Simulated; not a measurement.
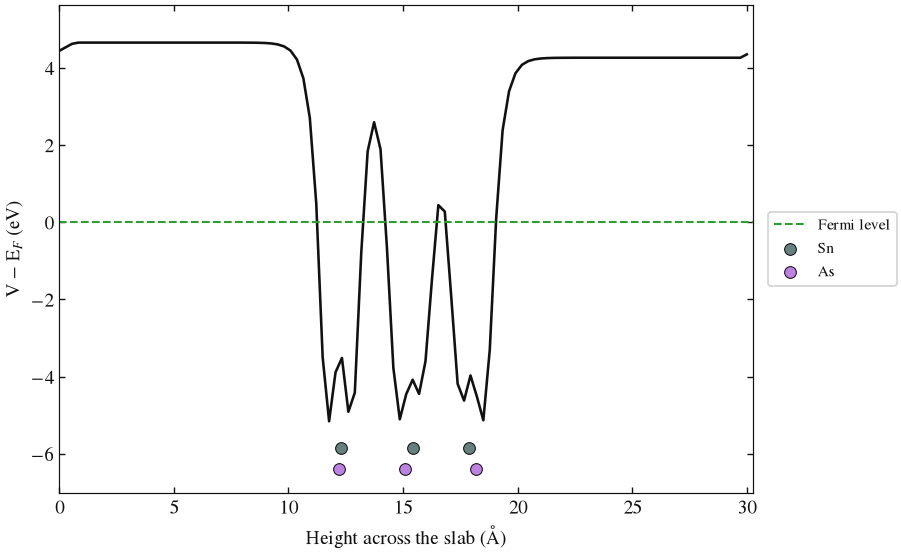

Plane-averaged electrostatic potential energy of an electron across the slab; circles at the bottom mark the heights of the atoms.

The material is SnAs (slab), 6 atoms in the cell.

Computed with an electronic-structure code: DFT PBEsol, scalar-relativistic, plane waves, PAW, no spin polarisation, 9×9×1 k mesh.

Question: What is the work function?

Answer: The work function is 4.26 eV at the right face and 4.65 eV at the left.

Question: Do the two faces differ, and what does that say about the slab's dipole?

Answer: The vacuum levels differ by 0.39 eV, so the slab carries a dipole along its normal.

Question: How thick are slab and vacuum?

Answer: The outermost atoms are 6.0 Å apart, which leaves 24.3 Å of vacuum in a cell 30.3 Å high.

The atoms aren't at rest in this cell (largest force 0.7 eV/Å), so the relaxed material can differ.

Cost: the PBEsol single point behind this (6 atoms in its input) took 17 s of wall time on 4 threads of Intel Xeon 6975P-C (Granite Rapids), with a peak memory of 1.3 GiB. The host was shared, so the time is rough. The program was a development build.
